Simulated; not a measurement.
# Mg₂+ (doublet): PBE0, B3LYP, BHLYP over a scan of the distance Mg1–Mg2, cc-pVQZ, part 2 of 3

Gaussian basis; cc-pVQZ, all electrons in the functionals.

### 11 PBE0, 8.329 Å

Input file in.yaml:

```yaml
crystal:
  periodic: [false, false, false]
  atoms:
    - {symbol: Mg, position_ang: [0.000000, 0.000000, 0.000000]}
    - {symbol: Mg, position_ang: [0.000000, 0.000000, 8.329000]}
basis:
  gaussian: {orbitals: cc-pVQZ}
total_charge: 1
magnetization: {spin_polarized: true, initial_magnetization: 1}
hamiltonian: {xc: {name: PBE0}}
output: {forces: true, orbitals: {seedname: orbitals}}
```

On the command line:

```console
dft run in.yaml --threads 1 --pin off --events-out ev --progress --plain --max-ram 2393MiB
```

What it wrote (excerpt; [...] marks lines left out):

```text
Functional definition: PBE0
  name "PBE0"
  cite "Adamo & Barone, J. Chem. Phys. 110, 6158 (1999) doi:10.1063/1.478522"
  cite "Perdew, Burke & Ernzerhof, Phys. Rev. Lett. 77, 3865 (1996) doi:10.1103/PhysRevLett.77.3865"
  parent pbe
[...]
640 factors; their error is unknown
[...]
mean field -10876.00817775 eV, -399.6859285092 hartree, gradient 6.7e-6 eV, S^2 0.751298; 2 other end points of the search recorded, 0 dependent functions left out
[...]
reference -10876.00821891 eV, -399.6859300217 hartree; 12, 11 occupied and 106, 107 virtual orbitals, 640 factors
Total energy: -10876.00821891 eV, -399.6859300217 hartree
Atom 0 at     0.000000     0.000000     0.000000 Å, force    -0.000000     0.000000    -0.030919 eV/Å
Atom 1 at     0.000000     0.000000     8.329000 Å, force     0.000000    -0.000000     0.030919 eV/Å
Dipole moment:     0.000000    -0.000000     0.000000 e Å
```

Wall time 4.8 s (1 thread of Arm Neoverse V2, shared host).

From the report: ⟨S²⟩ of the determinant 0.751 (pure doublet: 0.75).

From 3.042 Å: +17.0 kcal/mol.

### 12 PBE0, 10.290 Å

Changes to in.yaml since step 11:

```diff
@@ -4,3 +4,3 @@
     - {symbol: Mg, position_ang: [0.000000, 0.000000, 0.000000]}
-    - {symbol: Mg, position_ang: [0.000000, 0.000000, 8.329000]}
+    - {symbol: Mg, position_ang: [0.000000, 0.000000, 10.290000]}
 basis:
```

The command is unchanged.

What it wrote (excerpt; [...] marks lines left out):

```text
Functional definition: PBE0
  name "PBE0"
  cite "Adamo & Barone, J. Chem. Phys. 110, 6158 (1999) doi:10.1063/1.478522"
  cite "Perdew, Burke & Ernzerhof, Phys. Rev. Lett. 77, 3865 (1996) doi:10.1103/PhysRevLett.77.3865"
  parent pbe
[...]
640 factors; their error is unknown
[...]
mean field -10876.06268569 eV, -399.6879316389 hartree, gradient 6.9e-6 eV, S^2 0.751068; 2 other end points of the search recorded, 0 dependent functions left out
[...]
reference -10876.06273139 eV, -399.6879333187 hartree; 12, 11 occupied and 106, 107 virtual orbitals, 640 factors
Total energy: -10876.06273139 eV, -399.6879333187 hartree
Atom 0 at     0.000000     0.000000     0.000000 Å, force    -0.000000     0.000000    -0.023987 eV/Å
Atom 1 at     0.000000     0.000000    10.290000 Å, force     0.000000    -0.000000     0.023987 eV/Å
Dipole moment:    -0.000000     0.000000     0.000000 e Å
```

It took 4.5 s on 1 thread of Arm Neoverse V2, shared host.

From the report: ⟨S²⟩ of the determinant 0.751 (pure doublet: 0.75).

From 3.042 Å: +15.7 kcal/mol.

The fields below are evaluated on a grid from the run's orbitals.

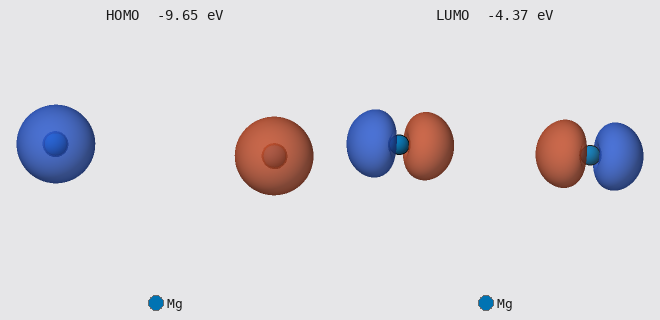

Frontier orbitals at PBE0/cc-pVQZ (alpha spin); each surface holds 70 % of the orbital's density, blue and red mark the sign.

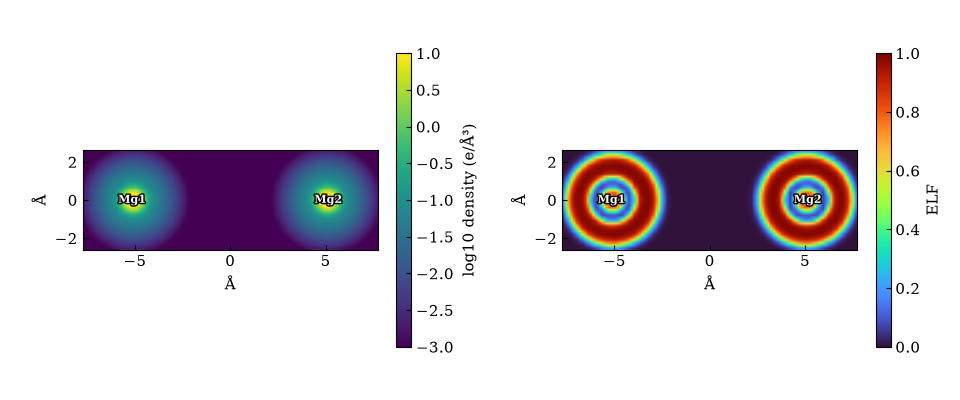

Density (left) and ELF (right) in a plane through or near 2 of the atoms.

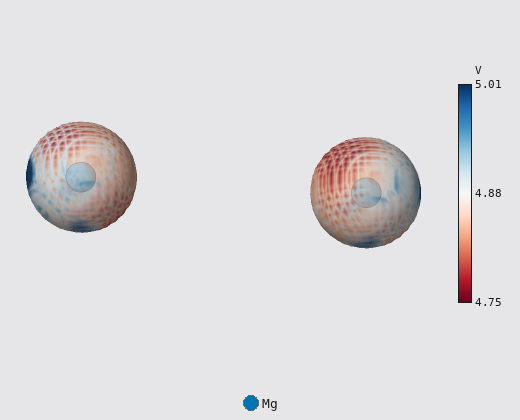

The potential that a unit positive charge feels on the 0.002 e/bohr³ surface, from 4.75 to 5.01 V.

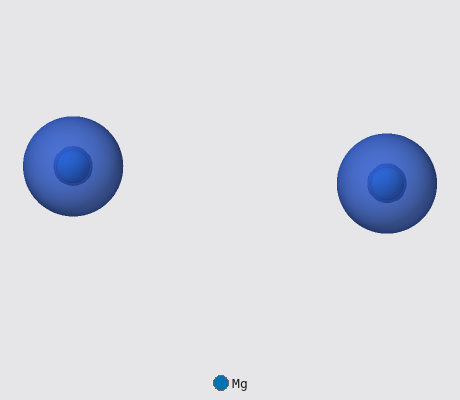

Spin density at ±0.01 e/Å³ (alpha excess blue, beta excess red).

### 13 B3LYP, 2.418 Å

Input file in.yaml:

```yaml
crystal:
  periodic: [false, false, false]
  atoms:
    - {symbol: Mg, position_ang: [0.000000, 0.000000, 0.000000]}
    - {symbol: Mg, position_ang: [0.000000, 0.000000, 2.418000]}
basis:
  gaussian: {orbitals: cc-pVQZ}
total_charge: 1
magnetization: {spin_polarized: true, initial_magnetization: 1}
hamiltonian: {xc: {name: B3LYP}}
```

Launched as before.

What it wrote (excerpt; [...] marks lines left out):

```text
Functional definition: B3LYP
  name "B3LYP"
  cite "Stephens, Devlin, Chabalowski & Frisch, J. Phys. Chem. 98, 11623 (1994) doi:10.1021/j100096a001"
  cite "Becke, Phys. Rev. A 38, 3098 (1988) doi:10.1103/PhysRevA.38.3098"
  cite "Lee, Yang & Parr, Phys. Rev. B 37, 785 (1988) doi:10.1103/PhysRevB.37.785"
  cite "Vosko, Wilk & Nusair, Can. J. Phys. 58, 1200 (1980) doi:10.1139/p80-159"
[...]
616 factors; their error is unknown
[...]
mean field -10882.95527182 eV, -399.9412295075 hartree, gradient 1.6e-5 eV, S^2 0.761788; 0 other end points of the search recorded, 0 dependent functions left out
reference -10882.95546645 eV, -399.9412366598 hartree; 12, 11 occupied and 106, 107 virtual orbitals, 616 factors
Total energy: -10882.95546645 eV, -399.9412366598 hartree
```

It took 4.1 s on 1 thread of Arm Neoverse V2, shared host.

From the report: ⟨S²⟩ of the determinant 0.762 (pure doublet: 0.75).

### 14 B3LYP, 2.703 Å

Changes to in.yaml since step 13:

```diff
@@ -4,3 +4,3 @@
     - {symbol: Mg, position_ang: [0.000000, 0.000000, 0.000000]}
-    - {symbol: Mg, position_ang: [0.000000, 0.000000, 2.418000]}
+    - {symbol: Mg, position_ang: [0.000000, 0.000000, 2.703000]}
 basis:
```

The command is unchanged.

What it wrote (excerpt; [...] marks lines left out):

```text
Functional definition: B3LYP
  name "B3LYP"
  cite "Stephens, Devlin, Chabalowski & Frisch, J. Phys. Chem. 98, 11623 (1994) doi:10.1021/j100096a001"
  cite "Becke, Phys. Rev. A 38, 3098 (1988) doi:10.1103/PhysRevA.38.3098"
  cite "Lee, Yang & Parr, Phys. Rev. B 37, 785 (1988) doi:10.1103/PhysRevB.37.785"
  cite "Vosko, Wilk & Nusair, Can. J. Phys. 58, 1200 (1980) doi:10.1139/p80-159"
[...]
616 factors; their error is unknown
[...]
mean field -10883.46332351 eV, -399.9599000626 hartree, gradient 1.9e-5 eV, S^2 0.764839; 0 other end points of the search recorded, 0 dependent functions left out
reference -10883.46352172 eV, -399.9599073466 hartree; 12, 11 occupied and 106, 107 virtual orbitals, 616 factors
Total energy: -10883.46352172 eV, -399.9599073466 hartree
```

Run time: 3.9 s. Hardware: 1 thread of Arm Neoverse V2, shared host.

From the report: ⟨S²⟩ of the determinant 0.765 (pure doublet: 0.75).

### 15 B3LYP, 3.042 Å

Changes to in.yaml since step 14:

```diff
@@ -4,3 +4,3 @@
     - {symbol: Mg, position_ang: [0.000000, 0.000000, 0.000000]}
-    - {symbol: Mg, position_ang: [0.000000, 0.000000, 2.703000]}
+    - {symbol: Mg, position_ang: [0.000000, 0.000000, 3.042000]}
 basis:
```

Same command.

What it wrote (excerpt; [...] marks lines left out):

```text
Functional definition: B3LYP
  name "B3LYP"
  cite "Stephens, Devlin, Chabalowski & Frisch, J. Phys. Chem. 98, 11623 (1994) doi:10.1021/j100096a001"
  cite "Becke, Phys. Rev. A 38, 3098 (1988) doi:10.1103/PhysRevA.38.3098"
  cite "Lee, Yang & Parr, Phys. Rev. B 37, 785 (1988) doi:10.1103/PhysRevB.37.785"
  cite "Vosko, Wilk & Nusair, Can. J. Phys. 58, 1200 (1980) doi:10.1139/p80-159"
[...]
616 factors; their error is unknown
[...]
mean field -10883.61301986 eV, -399.9654013019 hartree, gradient 2.2e-5 eV, S^2 0.768376; 0 other end points of the search recorded, 0 dependent functions left out
reference -10883.61322257 eV, -399.9654087513 hartree; 12, 11 occupied and 106, 107 virtual orbitals, 616 factors
Total energy: -10883.61322257 eV, -399.9654087513 hartree
```

It took 3.6 s on 1 thread of Arm Neoverse V2, shared host.

From the report: ⟨S²⟩ of the determinant 0.768 (pure doublet: 0.75).

### 16 B3LYP, 3.347 Å

Changes to in.yaml since step 15:

```diff
@@ -4,3 +4,3 @@
     - {symbol: Mg, position_ang: [0.000000, 0.000000, 0.000000]}
-    - {symbol: Mg, position_ang: [0.000000, 0.000000, 3.042000]}
+    - {symbol: Mg, position_ang: [0.000000, 0.000000, 3.347000]}
 basis:
```

Same command.

What it wrote (excerpt; [...] marks lines left out):

```text
Functional definition: B3LYP
  name "B3LYP"
  cite "Stephens, Devlin, Chabalowski & Frisch, J. Phys. Chem. 98, 11623 (1994) doi:10.1021/j100096a001"
  cite "Becke, Phys. Rev. A 38, 3098 (1988) doi:10.1103/PhysRevA.38.3098"
  cite "Lee, Yang & Parr, Phys. Rev. B 37, 785 (1988) doi:10.1103/PhysRevB.37.785"
  cite "Vosko, Wilk & Nusair, Can. J. Phys. 58, 1200 (1980) doi:10.1139/p80-159"
[...]
616 factors; their error is unknown
[...]
mean field -10883.56427230 eV, -399.9636098623 hartree, gradient 2.5e-5 eV, S^2 0.770343; 0 other end points of the search recorded, 0 dependent functions left out
reference -10883.56447868 eV, -399.9636174465 hartree; 12, 11 occupied and 106, 107 virtual orbitals, 616 factors
Total energy: -10883.56447868 eV, -399.9636174465 hartree
```

Run time: 4 s. Hardware: 1 thread of Arm Neoverse V2, shared host.

From the report: ⟨S²⟩ of the determinant 0.770 (pure doublet: 0.75).

From 3.042 Å: +1.1 kcal/mol.

### 17 B3LYP, 3.629 Å

Changes to in.yaml since step 16:

```diff
@@ -4,3 +4,3 @@
     - {symbol: Mg, position_ang: [0.000000, 0.000000, 0.000000]}
-    - {symbol: Mg, position_ang: [0.000000, 0.000000, 3.347000]}
+    - {symbol: Mg, position_ang: [0.000000, 0.000000, 3.629000]}
 basis:
```

Same command.

What it wrote (excerpt; [...] marks lines left out):

```text
Functional definition: B3LYP
  name "B3LYP"
  cite "Stephens, Devlin, Chabalowski & Frisch, J. Phys. Chem. 98, 11623 (1994) doi:10.1021/j100096a001"
  cite "Becke, Phys. Rev. A 38, 3098 (1988) doi:10.1103/PhysRevA.38.3098"
  cite "Lee, Yang & Parr, Phys. Rev. B 37, 785 (1988) doi:10.1103/PhysRevB.37.785"
  cite "Vosko, Wilk & Nusair, Can. J. Phys. 58, 1200 (1980) doi:10.1139/p80-159"
[...]
616 factors; their error is unknown
[...]
mean field -10883.46724341 eV, -399.9600441161 hartree, gradient 2.4e-5 eV, S^2 0.770391; 0 other end points of the search recorded, 0 dependent functions left out
reference -10883.46745364 eV, -399.9600518420 hartree; 12, 11 occupied and 106, 107 virtual orbitals, 616 factors
Total energy: -10883.46745364 eV, -399.9600518420 hartree
```

Run time: 3.6 s. Hardware: 1 thread of Arm Neoverse V2, shared host.

From the report: ⟨S²⟩ of the determinant 0.770 (pure doublet: 0.75).

From 3.042 Å: +3.4 kcal/mol.

### 18 B3LYP, 4.285 Å

Changes to in.yaml since step 17:

```diff
@@ -4,3 +4,3 @@
     - {symbol: Mg, position_ang: [0.000000, 0.000000, 0.000000]}
-    - {symbol: Mg, position_ang: [0.000000, 0.000000, 3.629000]}
+    - {symbol: Mg, position_ang: [0.000000, 0.000000, 4.285000]}
 basis:
```

The command is unchanged.

What it wrote (excerpt; [...] marks lines left out):

```text
Functional definition: B3LYP
  name "B3LYP"
  cite "Stephens, Devlin, Chabalowski & Frisch, J. Phys. Chem. 98, 11623 (1994) doi:10.1021/j100096a001"
  cite "Becke, Phys. Rev. A 38, 3098 (1988) doi:10.1103/PhysRevA.38.3098"
  cite "Lee, Yang & Parr, Phys. Rev. B 37, 785 (1988) doi:10.1103/PhysRevB.37.785"
  cite "Vosko, Wilk & Nusair, Can. J. Phys. 58, 1200 (1980) doi:10.1139/p80-159"
[...]
616 factors; their error is unknown
[...]
mean field -10883.24244850 eV, -399.9517830555 hartree, gradient 1.4e-5 eV, S^2 0.764735; 2 other end points of the search recorded, 0 dependent functions left out
reference -10883.24266790 eV, -399.9517911186 hartree; 12, 11 occupied and 106, 107 virtual orbitals, 616 factors
Total energy: -10883.24266790 eV, -399.9517911186 hartree
```

Run time: 8.5 s. Hardware: 1 thread of Arm Neoverse V2, shared host.

From the report: ⟨S²⟩ of the determinant 0.765 (pure doublet: 0.75).

From 3.042 Å: +8.5 kcal/mol.

### 19 B3LYP, 4.955 Å

Changes to in.yaml since step 18:

```diff
@@ -4,3 +4,3 @@
     - {symbol: Mg, position_ang: [0.000000, 0.000000, 0.000000]}
-    - {symbol: Mg, position_ang: [0.000000, 0.000000, 4.285000]}
+    - {symbol: Mg, position_ang: [0.000000, 0.000000, 4.955000]}
 basis:
```

Same command.

What it wrote (excerpt; [...] marks lines left out):

```text
Functional definition: B3LYP
  name "B3LYP"
  cite "Stephens, Devlin, Chabalowski & Frisch, J. Phys. Chem. 98, 11623 (1994) doi:10.1021/j100096a001"
  cite "Becke, Phys. Rev. A 38, 3098 (1988) doi:10.1103/PhysRevA.38.3098"
  cite "Lee, Yang & Parr, Phys. Rev. B 37, 785 (1988) doi:10.1103/PhysRevB.37.785"
  cite "Vosko, Wilk & Nusair, Can. J. Phys. 58, 1200 (1980) doi:10.1139/p80-159"
[...]
616 factors; their error is unknown
[...]
mean field -10883.10705477 eV, -399.9468074278 hartree, gradient 9.9e-6 eV, S^2 0.757662; 2 other end points of the search recorded, 0 dependent functions left out
reference -10883.10728314 eV, -399.9468158202 hartree; 12, 11 occupied and 106, 107 virtual orbitals, 616 factors
Total energy: -10883.10728314 eV, -399.9468158202 hartree
```

Run time: 6.5 s. Hardware: 1 thread of Arm Neoverse V2, shared host.

From the report: ⟨S²⟩ of the determinant 0.758 (pure doublet: 0.75).

From 3.042 Å: +11.7 kcal/mol.

### 20 B3LYP, 5.554 Å

Changes to in.yaml since step 19:

```diff
@@ -4,3 +4,3 @@
     - {symbol: Mg, position_ang: [0.000000, 0.000000, 0.000000]}
-    - {symbol: Mg, position_ang: [0.000000, 0.000000, 4.955000]}
+    - {symbol: Mg, position_ang: [0.000000, 0.000000, 5.554000]}
 basis:
```

The command is unchanged.

What it wrote (excerpt; [...] marks lines left out):

```text
Functional definition: B3LYP
  name "B3LYP"
  cite "Stephens, Devlin, Chabalowski & Frisch, J. Phys. Chem. 98, 11623 (1994) doi:10.1021/j100096a001"
  cite "Becke, Phys. Rev. A 38, 3098 (1988) doi:10.1103/PhysRevA.38.3098"
  cite "Lee, Yang & Parr, Phys. Rev. B 37, 785 (1988) doi:10.1103/PhysRevB.37.785"
  cite "Vosko, Wilk & Nusair, Can. J. Phys. 58, 1200 (1980) doi:10.1139/p80-159"
[...]
616 factors; their error is unknown
[...]
mean field -10883.05833975 eV, -399.9450171841 hartree, gradient 6.9e-5 eV, S^2 0.754069; 2 other end points of the search recorded, 0 dependent functions left out
reference -10883.05857544 eV, -399.9450258452 hartree; 12, 11 occupied and 106, 107 virtual orbitals, 616 factors
Total energy: -10883.05857544 eV, -399.9450258452 hartree
```

Run time: 7.5 s. Hardware: 1 thread of Arm Neoverse V2, shared host.

From the report: ⟨S²⟩ of the determinant 0.754 (pure doublet: 0.75).

From 3.042 Å: +12.8 kcal/mol.

### 21 B3LYP, 6.699 Å

Changes to in.yaml since step 20:

```diff
@@ -4,3 +4,3 @@
     - {symbol: Mg, position_ang: [0.000000, 0.000000, 0.000000]}
-    - {symbol: Mg, position_ang: [0.000000, 0.000000, 5.554000]}
+    - {symbol: Mg, position_ang: [0.000000, 0.000000, 6.699000]}
 basis:
```

Same command.

What it wrote (excerpt; [...] marks lines left out):

```text
Functional definition: B3LYP
  name "B3LYP"
  cite "Stephens, Devlin, Chabalowski & Frisch, J. Phys. Chem. 98, 11623 (1994) doi:10.1021/j100096a001"
  cite "Becke, Phys. Rev. A 38, 3098 (1988) doi:10.1103/PhysRevA.38.3098"
  cite "Lee, Yang & Parr, Phys. Rev. B 37, 785 (1988) doi:10.1103/PhysRevB.37.785"
  cite "Vosko, Wilk & Nusair, Can. J. Phys. 58, 1200 (1980) doi:10.1139/p80-159"
[...]
616 factors; their error is unknown
[...]
mean field -10883.05940856 eV, -399.9450564620 hartree, gradient 5.2e-6 eV, S^2 0.751803; 2 other end points of the search recorded, 0 dependent functions left out
reference -10883.05965735 eV, -399.9450656050 hartree; 12, 11 occupied and 106, 107 virtual orbitals, 616 factors
Total energy: -10883.05965735 eV, -399.9450656050 hartree
```

It took 4.9 s on 1 thread of Arm Neoverse V2, shared host.

From the report: ⟨S²⟩ of the determinant 0.752 (pure doublet: 0.75).

From 3.042 Å: +12.8 kcal/mol.

### 22 B3LYP, 8.329 Å

Changes to in.yaml since step 21:

```diff
@@ -4,3 +4,3 @@
     - {symbol: Mg, position_ang: [0.000000, 0.000000, 0.000000]}
-    - {symbol: Mg, position_ang: [0.000000, 0.000000, 6.699000]}
+    - {symbol: Mg, position_ang: [0.000000, 0.000000, 8.329000]}
 basis:
```

Same command.

What it wrote (excerpt; [...] marks lines left out):

```text
Functional definition: B3LYP
  name "B3LYP"
  cite "Stephens, Devlin, Chabalowski & Frisch, J. Phys. Chem. 98, 11623 (1994) doi:10.1021/j100096a001"
  cite "Becke, Phys. Rev. A 38, 3098 (1988) doi:10.1103/PhysRevA.38.3098"
  cite "Lee, Yang & Parr, Phys. Rev. B 37, 785 (1988) doi:10.1103/PhysRevB.37.785"
  cite "Vosko, Wilk & Nusair, Can. J. Phys. 58, 1200 (1980) doi:10.1139/p80-159"
[...]
616 factors; their error is unknown
[...]
mean field -10883.11471562 eV, -399.9470889591 hartree, gradient 2.4e-6 eV, S^2 0.751239; 2 other end points of the search recorded, 0 dependent functions left out
reference -10883.11498572 eV, -399.9470988848 hartree; 12, 11 occupied and 106, 107 virtual orbitals, 616 factors
Total energy: -10883.11498572 eV, -399.9470988848 hartree
```

Run time: 4.7 s. Hardware: 1 thread of Arm Neoverse V2, shared host.

From the report: ⟨S²⟩ of the determinant 0.751 (pure doublet: 0.75).

From 3.042 Å: +11.5 kcal/mol.

[end of part 2 of 3]
